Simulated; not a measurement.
# Field-gradient calculation, with input and output: NiH2C2N4 (part 1 of 3)

The run: field-gradient calculation of NiH2C2N4 (P-1, 18 atoms in the cell). Method and program: DFT, PBE, plane-wave PAW, default files, scalar-relativistic, spin-polarised.

It belongs to a series of runs on one base structure; here: equal xy, yz and zx shear strains of -4 %. Figures and captions count atoms from 1; the log counts them from 0 in places.

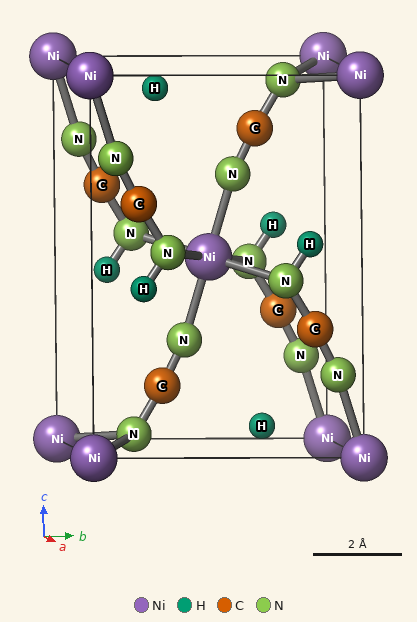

**Figure 1.** The structure as given in the input (ball-and-stick view of the cell of the calculation, set on other vectors, seen slightly off an axis).

### Input
```yaml
crystal:
  lattice:
    - [6.457, -0.12914, -0.12914]
    - [-0.17536, 8.768, -0.17536]
    - [-0.0646, -0.0646, 3.23]
  atoms:
    - { symbol: Ni, position: [0.0, 0.0, 0.0], spin: 2.0 }
    - { symbol: Ni, position: [0.5, 0.5, 0.5], spin: 2.0 }
    - { symbol: H, position: [0.808678965, 0.5583914952, 0.0] }
    - { symbol: H, position: [0.191321035, 0.4416085048, 0.0] }
    - { symbol: H, position: [0.308678965, 0.9416085048, 0.5] }
    - { symbol: H, position: [0.691321035, 0.0583914952, 0.5] }
    - { symbol: C, position: [0.823911281, 0.336210935, 0.0] }
    - { symbol: C, position: [0.176088719, 0.663789065, 0.0] }
    - { symbol: C, position: [0.323911281, 0.163789065, 0.5] }
    - { symbol: C, position: [0.676088719, 0.836210935, 0.5] }
    - { symbol: "N", position: [0.2825424356, 0.5372251105, 0.0] }
    - { symbol: "N", position: [0.7174575644, 0.4627748895, 0.0] }
    - { symbol: "N", position: [0.7825424356, 0.9627748895, 0.5] }
    - { symbol: "N", position: [0.2174575644, 0.0372251105, 0.5] }
    - { symbol: "N", position: [0.0926836055, 0.7831482735, 0.0] }
    - { symbol: "N", position: [0.9073163945, 0.2168517265, 0.0] }
    - { symbol: "N", position: [0.5926836055, 0.7168517265, 0.5] }
    - { symbol: "N", position: [0.4073163945, 0.2831482735, 0.5] }
magnetization:
  spin_polarized: true
kpoints:
  mp_grid: { grid: [5, 3, 9] }
scf:
  occupations: { method: fermi_dirac, width: 0.02 }
hamiltonian:
  xc: pbe
  pseudopotentials: { kind: paw }
output:
  forces: true
  stress: true
  populations: true
  efg:
    quadrupole_moments_barn: { Ni: 0.162, H: 0.00285783, "N": 0.02044 }
    contact_densities: true
  write_density: true
  write_potential: true
  elf: true
  volumetric_format: npy
```

Run on 2 threads of Arm Neoverse V2, 24 GiB of memory available, shared host.

Command:
```bash
dft run input.yaml --threads 2 --pin off --max-ram 5120MiB --backend cpu --events-out ev --progress --plain --runs-dir out
```

### The program's output
```
Engine: dft, aarch64-unknown-linux-gnu
Pseudopotentials: kind: paw
Pseudopotential: Ni, paw, valence charge 18, recommended cutoff 420 eV (normal), Ni.paw
Pseudopotential: H, paw, valence charge 1, recommended cutoff 420 eV (normal), H.paw
Pseudopotential: C, paw, valence charge 4, recommended cutoff 420 eV (normal), C.paw
Pseudopotential: N, paw, valence charge 5, recommended cutoff 420 eV (normal), N.paw
Functional definition: PBE
  parameter kappa = 0.804
  parameter beta = 0.06672455060314922
  exchange = pbe_x(kappa = kappa, mu = beta*pi^2/3)
  correlation = pbe_c(beta = beta)
Crystal: 18 atoms, lattice volume = 182.644 Å³
Basis set: ecut = 420 eV, 3583 PW (Γ), exchange–correlation on 90×120×48 points (8 copies of the dense FFT grid, shifted against one another)
Bands: 68, of which v1, the nominal top of the filled ones, is band 48 counted from 1 (47 counted from 0)
Symmetry: 2 space group operations
Space group: P-1 (ITA 2), of the structure as read, at distance tolerance 5.7e-5 Å
Magnetic group: BNS 2.4 (UNI 4), of the structure as read, at distance tolerance 5.7e-5 Å
k-points: 68 of 135
Non-local potential: Ni, projectors of the file, l = 0: 3, l = 1: 2, l = 2: 3, l = 3: 1
Non-local potential: H, projectors of the file, l = 0: 2, l = 1: 1
Non-local potential: C, projectors of the file, l = 0: 2, l = 1: 2, l = 2: 1
Non-local potential: N, projectors of the file, l = 0: 2, l = 1: 2, l = 2: 1
PAW form: soft (Blöchl's): semilocal exchange-correlation on the pseudo side does not see the compensation charge
PAW one-centre angular grid: Ni, 590 points (default); XC on 64 Gauss nodes
PAW one-centre angular grid: H, 110 points (default); XC on 64 Gauss nodes
PAW one-centre angular grid: C, 110 points (default); XC on 64 Gauss nodes
PAW one-centre angular grid: N, 110 points (default); XC on 64 Gauss nodes
Initial density: superposition of atomic densities (chi_scale 0.1, normalization cell, long waves kept (reshape's long-wave potential 0.20 eV rms))
Starting moments: Σ|m| = 4 μB on 2 of 18 sites
Initial wavefunctions: pseudopotential atomic-orbital guess
Functional: x = pbe(κ = 0.804, μ = 0.2195149727645171), c = pbe(β = 0.06672455060314922)
SCF iter   1: F=—  HF=-15824.897196 eV  |F-HF|=—  |Δ(HF+E_count)|=         —  Δρ=1.51e-1 (↑6.78e-2 ↓1.51e-1)  dr2=7.19e1  dr2_m=4.85e0  M=2.549 μB ∫|m|=2.558 μB  β_m=0.30  ethr=3.10e-3  ⟨swp⟩=6.0  Hψ=39999  notcnv=0  defer=28
Mixer restart at iter 1: flushing history
preconditioner: auto → Kerker (q_TF=auto, 2.451 Å⁻¹)  [metal: Δε(μ)=0.005 eV  Ē_g=14.179 eV  σ=0.020 eV  W_gap=0.06  n_scr=48 (ndim 8)  ℏωp=24.6 eV  f_vac=0.035  D(μ)=7.09/eV (n_scr^D=58)]
spin=Collinear: Kerker preconditioning applied to the charge; magnetization (m = ρ↑ − ρ↓) channel mixes plain (no charge-response kernel on spin).
SCF iter   2: F=—  HF=-15820.729102 eV  |F-HF|=—  |Δ(HF+E_count)|=    4.17e0  Δρ=4.88e-2 (↑4.47e-2 ↓4.88e-2)  dr2=1.73e1  dr2_m=4.83e-1  M=4.000 μB ∫|m|=4.039 μB  β_m=0.35  ethr=3.10e-3  ⟨swp⟩=3.0  Hψ=21382  notcnv=0  defer=1540
preconditioner: auto → Resta (q_TF=auto, 2.451 Å⁻¹)  ε∞=4.1  [insulator: Δε(μ)=0.331 eV  Ē_g=13.921 eV  σ=0.020 eV  W_gap=1.00  n_scr=48 (ndim 8)  ℏωp=24.6 eV  f_vac=0.027  D(μ)=0.00/eV (n_scr^D=0)  ε∞_Penn≈4.1]
spin=Collinear: Resta preconditioning applied to the charge; magnetization (m = ρ↑ − ρ↓) channel mixes plain (no charge-response kernel on spin).
SCF iter   3: F=—  HF=-15817.309548 eV  |F-HF|=—  |Δ(HF+E_count)|=    3.42e0  Δρ=3.12e-2 (↑2.41e-2 ↓3.12e-2)  dr2=6.92e0  dr2_m=1.76e-1  M=4.000 μB ∫|m|=4.084 μB  β_m=0.48  ethr=3.10e-3  ⟨swp⟩=2.1  Hψ=16678  notcnv=0  defer=1703
SCF iter   4: F=—  HF=-15815.574704 eV  |F-HF|=—  |Δ(HF+E_count)|=    1.73e0  Δρ=1.15e-2 (↑8.36e-3 ↓1.15e-2)  dr2=7.73e-1  dr2_m=1.31e-2  M=4.000 μB ∫|m|=4.197 μB  β_m=0.55  ethr=3.10e-3  ⟨swp⟩=2.5  Hψ=15702  notcnv=0  defer=1703
SCF iter   5: F=—  HF=-15815.479659 eV  |F-HF|=—  |Δ(HF+E_count)|=   9.50e-2  Δρ=1.09e-2 (↑4.17e-3 ↓1.09e-2)  dr2=2.63e-1  dr2_m=2.87e-2  M=4.000 μB ∫|m|=4.234 μB  β_m=0.70  ethr=8.05e-4  ⟨swp⟩=3.3  Hψ=17307  notcnv=0  defer=1824
SCF iter   6: F=—  HF=-15815.589525 eV  |F-HF|=—  |Δ(HF+E_count)|=         —  Δρ=8.44e-3 (↑3.00e-3 ↓8.44e-3)  dr2=1.54e-1  dr2_m=2.01e-2  M=4.000 μB ∫|m|=4.232 μB  β_m=0.70  ethr=2.74e-4  ⟨swp⟩=2.9  Hψ=16442  notcnv=0  defer=1824
Mixer restart at iter 6: flushing history
SCF iter   7: F=—  HF=-15815.648656 eV  |F-HF|=—  |Δ(HF+E_count)|=   5.91e-2  Δρ=8.31e-3 (↑6.32e-3 ↓8.31e-3)  dr2=2.40e-1  dr2_m=3.98e-3  M=4.000 μB ∫|m|=4.224 μB  β_m=0.48  ethr=1.61e-4  ⟨swp⟩=3.0  Hψ=17641  notcnv=0  defer=1834
SCF iter   8: F=—  HF=-15815.585251 eV  |F-HF|=—  |Δ(HF+E_count)|=   6.34e-2  Δρ=1.49e-3 (↑1.08e-3 ↓1.49e-3)  dr2=5.39e-3  dr2_m=1.78e-3  M=4.000 μB ∫|m|=4.228 μB  β_m=0.64  ethr=1.61e-4  ⟨swp⟩=2.5  Hψ=18099  notcnv=0  defer=1813
SCF iter   9: F=—  HF=-15815.590492 eV  |F-HF|=—  |Δ(HF+E_count)|=   5.24e-3  Δρ=7.25e-4 (↑4.14e-4 ↓7.25e-4)  dr2=1.99e-3  dr2_m=6.48e-5  M=4.000 μB ∫|m|=4.228 μB  β_m=0.60  ethr=5.62e-6  ⟨swp⟩=2.0  Hψ=15202  notcnv=0  defer=1819
SCF iter  10: F=—  HF=-15815.591237 eV  |F-HF|=—  |Δ(HF+E_count)|=   7.46e-4  Δρ=6.52e-4 (↑3.47e-4 ↓6.52e-4)  dr2=1.43e-3  dr2_m=4.86e-5  M=4.000 μB ∫|m|=4.227 μB  β_m=0.53  ethr=2.08e-6  ⟨swp⟩=2.0  Hψ=16536  notcnv=0  defer=1819
SCF iter  11: F=—  HF=-15815.591372 eV  |F-HF|=—  |Δ(HF+E_count)|=   1.34e-4  Δρ=2.68e-4 (↑1.47e-4 ↓2.68e-4)  dr2=2.98e-4  dr2_m=8.54e-6  M=4.000 μB ∫|m|=4.227 μB  β_m=0.72  ethr=1.49e-6  ⟨swp⟩=2.0  Hψ=10783  notcnv=0  defer=1819
SCF iter  12: F=—  HF=-15815.591548 eV  |F-HF|=—  |Δ(HF+E_count)|=   1.76e-4  Δρ=3.18e-5 (↑2.42e-5 ↓3.18e-5)  dr2=7.87e-6  dr2_m=9.53e-8  M=4.000 μB ∫|m|=4.227 μB  β_m=0.86  ethr=3.11e-7  ⟨swp⟩=2.0  Hψ=13474  notcnv=0  defer=1819
SCF iter  13: F=—  HF=-15819.409130 eV  |F-HF|=—  |Δ(HF+E_count)|=         —  Δρ=1.21e-1 (↑1.21e-1 ↓1.19e-1)  dr2=7.29e-3  dr2_m=2.41e1  M=0.000 μB ∫|m|=3.781 μB  β_m=1.00  ethr=8.20e-9  ⟨swp⟩=2.0  Hψ=14488  notcnv=0  defer=1819
Mixer restart at iter 13: flushing history
SCF iter  14: F=—  HF=-15815.606974 eV  |F-HF|=—  |Δ(HF+E_count)|=    3.80e0  Δρ=1.09e-2 (↑2.09e-3 ↓1.09e-2)  dr2=1.41e-1  dr2_m=5.11e-2  M=0.000 μB ∫|m|=3.822 μB  β_m=0.86  ethr=5.21e-5  ⟨swp⟩=4.7  Hψ=21362  notcnv=0  defer=1819
SCF iter  15: F=—  HF=-15815.737359 eV  |F-HF|=—  |Δ(HF+E_count)|=   1.30e-1  Δρ=1.56e-2 (↑1.56e-2 ↓9.03e-3)  dr2=7.21e-1  dr2_m=2.08e-2  M=-0.000 μB ∫|m|=3.859 μB  β_m=0.48  ethr=5.21e-5  ⟨swp⟩=3.9  Hψ=20506  notcnv=0  defer=1745  recentre
SCF iter  16: F=—  HF=-15815.583663 eV  |F-HF|=—  |Δ(HF+E_count)|=   1.54e-1  Δρ=6.66e-3 (↑1.51e-3 ↓6.66e-3)  dr2=6.37e-2  dr2_m=1.56e-2  M=0.000 μB ∫|m|=3.841 μB  β_m=0.64  ethr=5.21e-5  ⟨swp⟩=4.2  Hψ=20576  notcnv=0  defer=1720
SCF iter  17: F=—  HF=-15815.565870 eV  |F-HF|=—  |Δ(HF+E_count)|=   1.78e-2  Δρ=9.35e-4 (↑5.65e-4 ↓9.35e-4)  dr2=2.22e-3  dr2_m=1.44e-4  M=-0.000 μB ∫|m|=3.863 μB  β_m=0.48  ethr=5.21e-5  ⟨swp⟩=2.5  Hψ=15738  notcnv=0  defer=1740
SCF iter  18: F=—  HF=-15815.565262 eV  |F-HF|=—  |Δ(HF+E_count)|=         —  Δρ=1.42e-4 (↑9.16e-5 ↓1.42e-4)  dr2=3.75e-5  dr2_m=1.18e-5  M=-0.000 μB ∫|m|=3.867 μB  ethr=2.31e-6  ⟨swp⟩=2.0  Hψ=16181  notcnv=0  defer=1740
Mixer restart at iter 18: flushing history
SCF iter  19: F=—  HF=-15815.591482 eV  |F-HF|=—  |Δ(HF+E_count)|=         —  Δρ=1.09e-5 (↑1.09e-5 ↓9.91e-6)  dr2=9.00e-7  dr2_m=6.82e-9  M=4.000 μB ∫|m|=4.227 μB  β_m=0.48  ethr=8.20e-9  ⟨swp⟩=4.4  Hψ=20868  notcnv=0  defer=1483
SCF iter  20: F=—  HF=-15815.591482 eV  |F-HF|=—  |Δ(HF+E_count)|=   5.96e-7  Δρ=6.66e-6 (↑4.65e-6 ↓6.66e-6)  dr2=3.51e-7  dr2_m=7.18e-9  M=4.000 μB ∫|m|=4.227 μB  β_m=0.60  ethr=9.38e-10  ⟨swp⟩=2.0  Hψ=14222  notcnv=0  defer=1485
SCF iter  21: F=—  HF=-15815.591483 eV  |F-HF|=—  |Δ(HF+E_count)|=   4.09e-7  Δρ=5.15e-6 (↑4.49e-6 ↓5.15e-6)  dr2=1.89e-7  dr2_m=1.04e-9  M=4.000 μB ∫|m|=4.227 μB  β_m=0.68  ethr=3.66e-10  ⟨swp⟩=2.0  Hψ=12867  notcnv=0  defer=1485
SCF iter  22: F=-15815.591483 eV  HF=-15815.591483 eV  |F-HF|=1.59e-8  |Δ(HF+E_count)|=   2.55e-7  Δρ=3.89e-6 (↑2.39e-6 ↓3.89e-6)  dr2=7.67e-8  dr2_m=1.49e-9  M=4.000 μB ∫|m|=4.227 μB  ethr=1.04e-10  ⟨swp⟩=14.5  Hψ=74932  notcnv=0
SCF 1 converged in 22 iterations: F = -15815.591483 eV  dr2 = 7.67e-8
  greatest PAW one-centre occupation: 1.002 electrons in one spin orbital (limit 2), on the Ni atom at site 0 (counted from 0), in its partial waves of l = 1
```

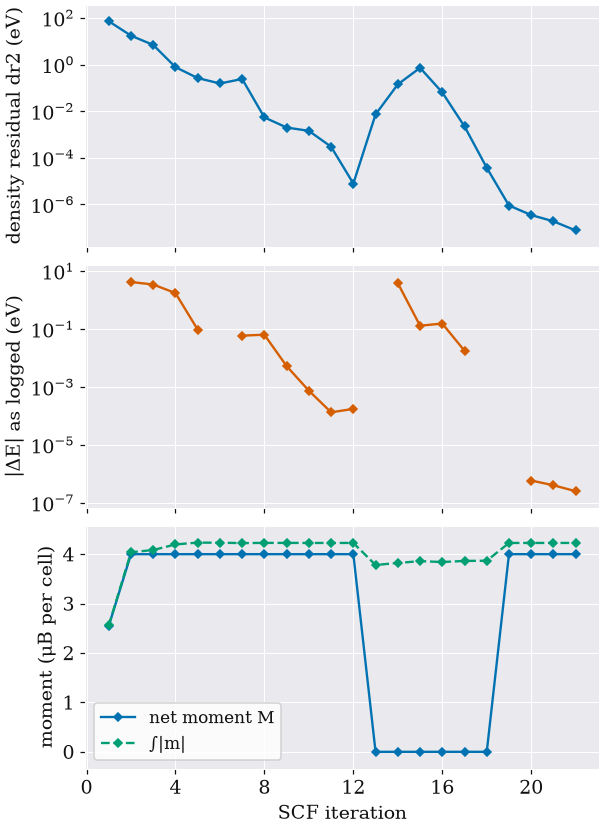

**Figure 2.** Convergence of the self-consistent field: density residual dr2, size of the energy change and magnetic moment against the SCF iteration. The residual falls unevenly and jumps up by a factor of two or more 3 times on the way down. The net moment doesn't settle. Over the last steps it still swings between 0.0 and 4.0 μB per cell.

```
SCF converged after 22 iterations
Magnetization: 4.0000 μB (50.0000 up, 46.0000 down)
Absolute magnetization: 4.2277 μB (∫|ρ↑−ρ↓|, with the PAW one-centre terms)
Spin contamination: 0.0111 ħ² per cell (⟨S²⟩ above its minimum at these occupations)
Per-site moments (μB) at R_I (Å): [(1.4873305915416248, 0.8318403149670163), (1.4779566064728984, 0.8131969424962725), (-0.0014545728338011708, 0.41487098157709884), (-0.001454572833801163, 0.41487098157709873), (-0.0017610069735898536, 0.43061295263540383), (-0.001761006973589881, 0.4306129526354041), (0.0004111448104448851, 0.4934555514165209), (0.00041114481044490455, 0.49345555141652114), (-0.0003444718182154366, 0.4778153390538392), (-0.0003444718182154069, 0.4778153390538397), (0.04304145354030003, 0.41487098157709873), (0.043041453540300055, 0.41487098157709884), (0.04607578575032944, 0.4306129526354041), (0.046075785750329334, 0.43061295263540383), (0.05450518262545154, 0.49345555141652114), (0.054505182625451384, 0.4934555514165209), (0.05033396593131686, 0.4778153390538397), (0.05033396593131673, 0.4778153390538392)]
Free energy (F): -15815.591483 eV
Harris-Foulkes:  -15815.591483 eV  (|F-HF|=1.59e-8)
Internal energy: -15815.591483 eV  (E = F + TS)
E sigma→0 (E₀):  -15815.591483 eV
Fermi energy:    5.342860 eV
--- Per-component energies (eV) ---
  E_band       = -1294.730613
  E_kinetic    = 2005.222375
  E_local      = -14798.314034  (includes V_loc(G=0)·N_el)
  E_nonlocal   = 1769.721570
  E_hartree    = 6028.565039
  E_xc         = -861.360866
  E_vxc        = -1090.351706  (∫ρ·V_xc dr)
  E_paw        = -4682.407269  (= ΣΔE_a)
  E_vpaw       = -1238.116305  (= ΣTr[D̂ρ^β])
  E_aug_tail   = -0.003314  (compensation charges beyond the density's cutoff)
  E_ewald      = -5277.014984
  E_smearing   = -0.000000  (= −TS)
  E_closure    = -0.000000  (closes the sum)
  Σ components = -15815.591483   (vs F -15815.591483, Δ=0.00e0)
--- Forces (eV/Å), atoms counted from 1 ---
  atom   1  Ni     0.00000000     0.00000000     0.00000000
  atom   2  Ni     0.00000000     0.00000000     0.00000000
  atom   3  H      0.55475416     0.61803641     0.09338065
  atom   4  H     -0.55475416    -0.61803641    -0.09338065
  atom   5  H     -0.50555080     0.55348576     0.01500585
  atom   6  H      0.50555080    -0.55348576    -0.01500585
  atom   7  C      0.23710479    -0.54534685    -0.00923047
  atom   8  C     -0.23710479     0.54534685     0.00923047
  atom   9  C     -0.20058844    -0.59361848     0.11010913
  atom  10  C      0.20058844     0.59361848    -0.11010913
  atom  11  N     -0.11781163     1.59150490    -0.10312394
  atom  12  N      0.11781163    -1.59150490     0.10312394
  atom  13  N      0.16641815     1.64472388    -0.20816836
  atom  14  N     -0.16641815    -1.64472388     0.20816836
  atom  15  N      0.79748667    -1.64145157    -0.08984953
  atom  16  N     -0.79748667     1.64145157     0.08984953
  atom  17  N     -0.82021869    -1.78724840     0.21104953
  atom  18  N      0.82021869     1.78724840    -0.21104953
  max |Σ_I F_I| component: 0.00e0 eV/Å
--- Stress (GPa, compression-positive) ---
        1.456735       8.797425       1.132356
        8.797430       1.178843       1.001400
        1.132355       1.001398       2.299401
  P = ⅓ Tr σ = 1.6450 GPa (16.450 kbar)
```

Timing: the run behind this (18 atoms in its input) took 3 min of wall time on 2 threads of Arm Neoverse V2. The machine was shared, so the time is rough. The program was a development build.
